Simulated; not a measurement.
# Monolayer YCl: bands and energy distribution curves

A single sheet of YCl, cut from the crystal (space group R3̄m), with relaxed atoms (a = 3.752 Å in the plane). On the left, the states along lines of the zone; on the right, cuts at fixed wave vector, each scaled to its own maximum. Computed with PBEsol (a plane-wave cutoff of 420 eV and 12 × 12 × 1 k-points). Zero is the Fermi level.

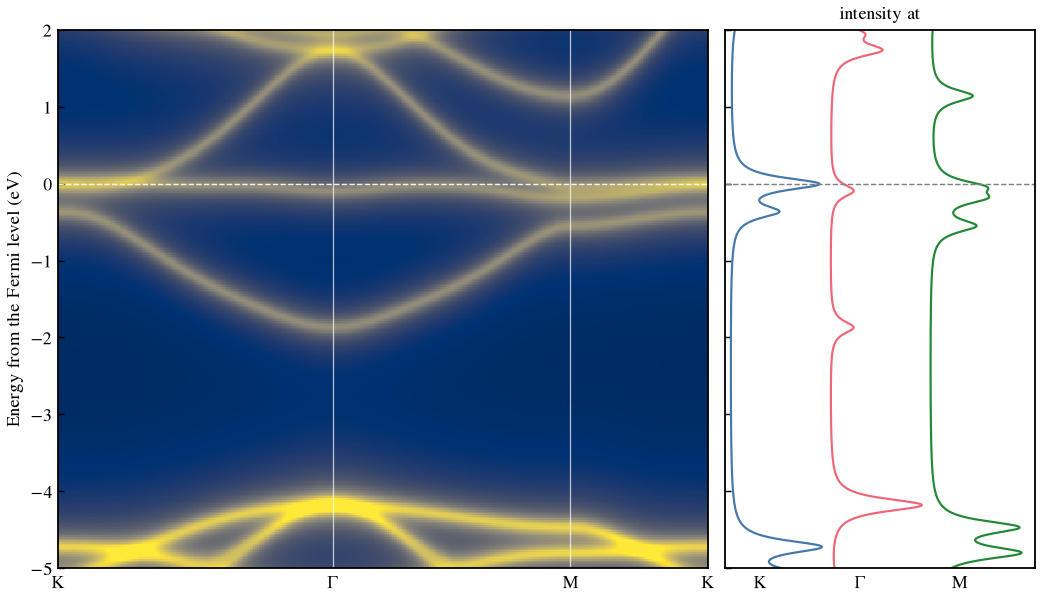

**At which energies does the curve at Γ peak, counting down from zero?** At −0.09, −1.87 and −4.18 eV.

**Is this a metal or does it have a gap?** Bands cross the Fermi level on this path, so the sheet is a metal in this calculation.

For this picture levels are drawn 200 meV wide (full width at half height), and joined by number between the computed points, so a crossing can look like a narrow gap; bright means much weight. Kohn–Sham levels stand in for the energies that photoemission would measure, and matrix elements, which fade or hide some bands in a real spectrum, are left out. Photoemission itself sees only the part below zero. Whether YCl takes this crystal structure at room conditions isn't tested here. The run leaves spins out, which could split the bands at the Fermi level. Spin–orbit coupling is left out.

Cost of the run (SCF, states at listed k-points, fields at the nuclei and DOS, PBEsol, YCl, 4 atoms, k-mesh 12×12×1, cutoff 420 eV): 4.6 s of wall time on 4 threads of Intel Xeon Platinum 8488C (Sapphire Rapids), shared host.
